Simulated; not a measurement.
# Magnetic order in a calculation of EuPd₂Si₂

EuPd₂Si₂, tetragonal, space group I4/mmm (No. 139). Collinear spins, PBEsol+U. Red arrows stand for moments up, blue ones for moments down; the arrows' direction in space is only a way to draw them. Other atoms are drawn small. Thin lines mark a cell that repeats in the calculation.

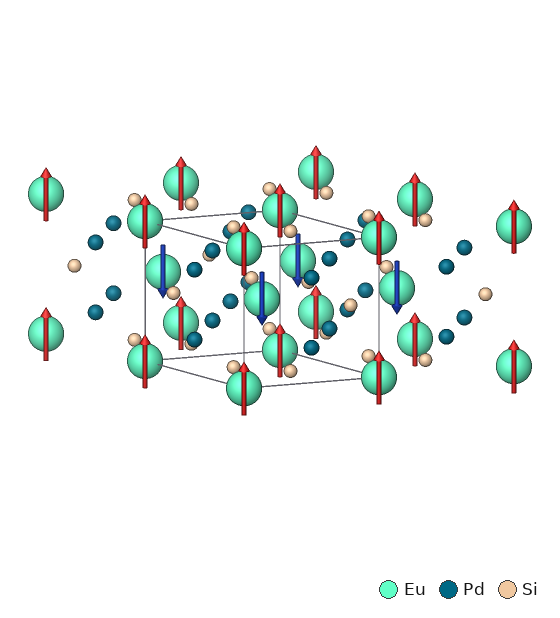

The Eu atoms carry 6.89 μB each, as the program attributes them to the atoms. Counted once each, as many moments point up as down, so the order is antiferromagnetic; the picture shows some atoms more than once. Seen from any one Eu atom, all four Eu at 4.24 Å are antiparallel; of the 8 Eu at 5.81 Å, 4 are parallel and 4 antiparallel; all four Eu at 5.99 Å are parallel. Whether this order is the lowest in energy takes runs of other orders to tell.

The run (SCF, PBEsol+U, spin-polarised, EuSi2Pd2, 10 atoms, k-mesh 12×12×6, cutoff 420 eV) took 78 s on 4 threads of Arm Neoverse V1, shared host.
